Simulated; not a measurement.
Single-point calculation of Rb (charge −0.2)

System: Rb (P6₃/mmc, 2 atoms in the cell, total charge −0.2).
Method: DFT PBE, scalar-relativistic, plane waves, PAW, no spin polarisation.

The structure derives from a Materials Project entry. Figures and captions count atoms from 1; the log counts them from 0 in places.

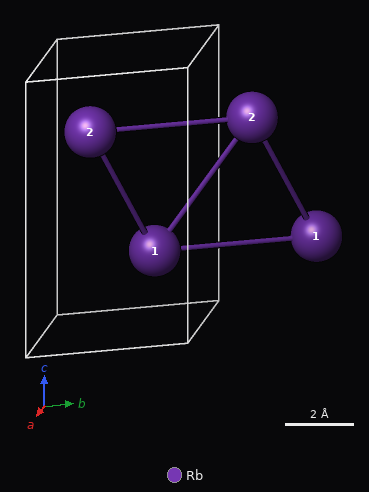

Figure 1. The input geometry (ball-and-stick view of the cell of the calculation, repeated 1 × 2 × 1, seen slightly off an axis; atoms are numbered from 1 in the order of the input). Near neighbours in the crystal (not all of them lie inside the picture): Rb has 12 Rb at 5.09 to 5.14 Å.

### Key numbers

| quantity | value |
| --- | --- |
| outcome | converged |
| space group (tolerance 0.01 Å) | P6₃/mmc (194) |
| electrons treated | 18.200 |
| free energy | −6534.3381 eV |
| Fermi energy | 1.804 eV |
| gap on the k-point mesh | none (metallic) |
| pressure | −0.27 GPa |
| largest force (length of the vector) | under 0.001 eV/Å |
| hardware | 1 thread of Arm Neoverse N1, 98 GiB of memory available, shared host |
| wall time | 16 s |
| peak memory | 0.39 GiB |

### Input
```yaml
crystal:
  lattice:
    - [5.088206976, 0.0, 0.0]
    - [-2.544103488, 4.4065165009, 0.0]
    - [0.0, 0.0, 8.44205798]
  atoms:
    - { symbol: Rb, position: [0.33333333, 0.66666667, 0.25] }
    - { symbol: Rb, position: [0.66666667, 0.33333333, 0.75] }
total_charge: -0.2
basis:
  ecutwfc: 420
  fft_grid_basis: typed
kpoints:
  mp_grid: { grid: [9, 9, 4] }
hamiltonian:
  xc: pbe
  pseudopotentials: { kind: paw }
scf:
  occupations: { method: gaussian, width: 0.05 }
output:
  forces: true
  stress: true
  eigenvalues: true
  bader: true
  write_density: true
  volumetric_format: npy
```

Command:
```bash
dft run input.yaml --threads 1 --pin off --max-ram 2560MiB --backend cpu --events-out ev --progress --plain --runs-dir out
```

### What the program printed
```
Engine: dft, aarch64-unknown-linux-gnu
Pseudopotentials: kind: paw
Pseudopotential: Rb, paw, valence charge 9, recommended cutoff 420 eV (normal), Rb.paw
Functional definition: PBE
  parameter kappa = 0.804
  parameter beta = 0.06672455060314922
  exchange = pbe_x(kappa = kappa, mu = beta*pi^2/3)
  correlation = pbe_c(beta = beta)
Crystal: 2 atoms, lattice volume = 189.282 Å³
Basis set: ecut = 420 eV, 3719 PW (Γ), exchange–correlation on 72×72×120 points (8 copies of the dense FFT grid, shifted against one another)
Bands: 14, of which v1, the nominal top of the filled ones, is band 9 counted from 1 (8 counted from 0)
Symmetry: 24 space group operations
Space group: P63/mmc (ITA 194), of the structure as read, at distance tolerance 5.7e-5 Å
k-points: 36 of 324
Non-local potential: Rb, projectors of the file, l = 0: 3, l = 1: 2, l = 2: 2
PAW form: soft (Blöchl's): semilocal exchange-correlation on the pseudo side does not see the compensation charge
PAW one-centre angular grid: Rb, 110 points (default); XC on 64 Gauss nodes
Initial density: superposition of atomic densities (neutral atoms scaled as one to the charged cell's electrons: chi_scale 0, normalization atom), corrected by the library's trained network
Initial wavefunctions: pseudopotential atomic-orbital guess
Functional: x = pbe(κ = 0.804, μ = 0.2195149727645171), c = pbe(β = 0.06672455060314922)
SCF iter   1: F=—  HF=-6534.410601 eV  |F-HF|=—  |Δ(HF+E_count)|=         —  Δρ=6.43e-3  dr2=1.49e-1  ethr=1.77e-3  ⟨swp⟩=8.4  Hψ=3385  notcnv=0
preconditioner: auto → Kerker (q_TF=auto, 1.847 Å⁻¹)  [metal: Δε(μ)=0.034 eV  Ē_g=2.425 eV  σ=0.050 eV  W_gap=0.35  n_scr=22 (ndim 8)  ℏωp=4.0 eV  f_vac=0.000  D(μ)=2.60/eV (n_scr^D=10)]
SCF iter   2: F=—  HF=-6534.361501 eV  |F-HF|=—  |Δ(HF+E_count)|=   4.91e-2  Δρ=3.22e-3  dr2=5.22e-2  ethr=8.21e-4  ⟨swp⟩=1.4  Hψ=860  notcnv=0  defer=1
SCF iter   3: F=—  HF=-6534.338588 eV  |F-HF|=—  |Δ(HF+E_count)|=   2.29e-2  Δρ=1.24e-3  dr2=4.73e-3  ethr=2.87e-4  ⟨swp⟩=3.0  Hψ=1040  notcnv=0  defer=21
SCF iter   4: F=—  HF=-6534.338129 eV  |F-HF|=—  |Δ(HF+E_count)|=   4.60e-4  Δρ=5.30e-4  dr2=5.16e-4  ethr=2.60e-5  ⟨swp⟩=2.0  Hψ=571  notcnv=0  defer=21
SCF iter   5: F=—  HF=-6534.338091 eV  |F-HF|=—  |Δ(HF+E_count)|=   3.75e-5  Δρ=1.65e-4  dr2=6.13e-5  ethr=2.83e-6  ⟨swp⟩=2.0  Hψ=786  notcnv=0  defer=21
SCF iter   6: F=—  HF=-6534.338053 eV  |F-HF|=—  |Δ(HF+E_count)|=   3.82e-5  Δρ=3.12e-5  dr2=4.14e-6  ethr=3.37e-7  ⟨swp⟩=2.8  Hψ=813  notcnv=0  defer=21
SCF iter   7: F=—  HF=-6534.338054 eV  |F-HF|=—  |Δ(HF+E_count)|=   1.32e-6  Δρ=7.78e-6  dr2=3.54e-7  ethr=2.27e-8  ⟨swp⟩=2.8  Hψ=816  notcnv=0  defer=21
SCF iter   8: F=-6534.338054 eV  HF=-6534.338054 eV  |F-HF|=1.24e-8  |Δ(HF+E_count)|=   1.11e-7  Δρ=1.83e-6  dr2=1.67e-8  ethr=5.49e-10  ⟨swp⟩=8.5  Hψ=2696  notcnv=0
SCF 1 converged in 8 iterations: F = -6534.338054 eV  dr2 = 1.67e-8
  greatest PAW one-centre occupation: 0.975 electrons in one spin orbital (limit 2), on the Rb atom at site 1 (counted from 0), in its partial waves of l = 0
```

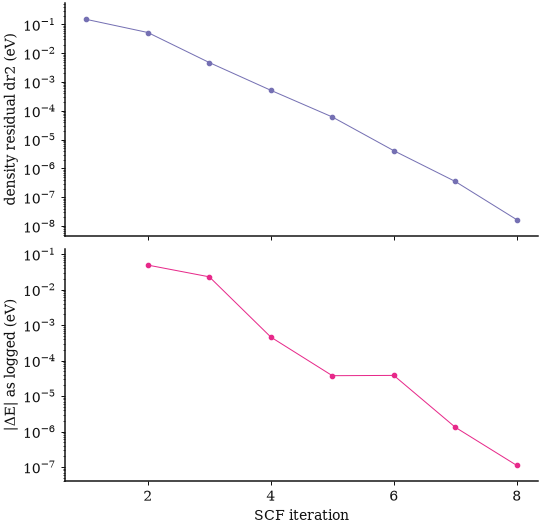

Figure 2. Convergence of the self-consistent field: density residual dr2 and size of the energy change against the SCF iteration. The residual falls at every step.

```
SCF converged after 8 iterations
Free energy (F): -6534.338054 eV
Harris-Foulkes:  -6534.338054 eV  (|F-HF|=1.24e-8)
Internal energy: -6534.334757 eV  (E = F + TS)
E sigma→0 (E₀):  -6534.336406 eV
Entropy (-TS):   -0.003297 eV (-1.649 meV/atom)
Fermi energy:    1.803979 eV
--- Per-component energies (eV) ---
  E_band       = -241.448975
  E_kinetic    = 382.289504
  E_local      = -1433.106728  (includes V_loc(G=0)·N_el)
  E_nonlocal   = 347.483181
  E_hartree    = 403.686420
  E_xc         = -259.401855
  E_vxc        = -271.470155  (∫ρ·V_xc dr)
  E_paw        = -5236.099053  (= ΣΔE_a)
  E_vpaw       = -74.017183  (= ΣTr[D̂ρ^β])
  E_aug_tail   = -0.000002  (compensation charges beyond the density's cutoff)
  E_ewald      = -739.186223
  E_smearing   = -0.003297  (= −TS)
  E_closure    = 0.000000  (closes the sum)
  E_deformation_potential = -1.017603  (in the stress; not in F)
  Σ components = -6534.338054   (vs F -6534.338054, Δ=0.00e0)
--- Forces (eV/Å), atoms counted from 1 ---
  atom   1  Rb    -0.00000000     0.00000000     0.00000000
  atom   2  Rb    -0.00000000    -0.00000000    -0.00000000
  max |Σ_I F_I| component: 5.78e-18 eV/Å
--- Stress (GPa, compression-positive) ---
       -0.255142      -0.000000       0.000000
        0.000000      -0.255142      -0.000000
        0.000000      -0.000000      -0.292174
  P = ⅓ Tr σ = -0.2675 GPa (-2.675 kbar)
--- Band table (eV; the first three rows and the last of 36) ---
  k-point 0: bands = ["-27.1724", "-27.1695", "-11.2991", "-11.2302", "-11.2302", "-11.2197", "-11.2197", "-11.2197", "-0.2387", "1.7838", "2.2685", "5.1492", "5.1691", "5.1691"]
  k-point 1: bands = ["-27.1720", "-27.1700", "-11.2876", "-11.2315", "-11.2287", "-11.2287", "-11.2213", "-11.2213", "-0.0749", "1.1073", "3.0031", "4.7584", "5.1495", "5.1495"]
  k-point 2: bands = ["-27.1710", "-27.1710", "-11.2598", "-11.2598", "-11.2250", "-11.2250", "-11.2250", "-11.2250", "0.3956", "0.3956", "3.9230", "3.9230", "5.2101", "5.2101"]
  k-point 35: bands = ["-27.1684", "-27.1684", "-11.2851", "-11.2851", "-11.2712", "-11.2712", "-11.2356", "-11.2356", "2.7468", "2.7468", "2.9129", "2.9129", "2.9588", "2.9588"]
--- Bader charges: 2 sites ---
  site symbol  charge [e]  shift [e]
     0     Rb     -0.1000     0.0000
     1     Rb     -0.1000     0.0000
  estimated error of the sums over rays = 1.5e-5 e
```
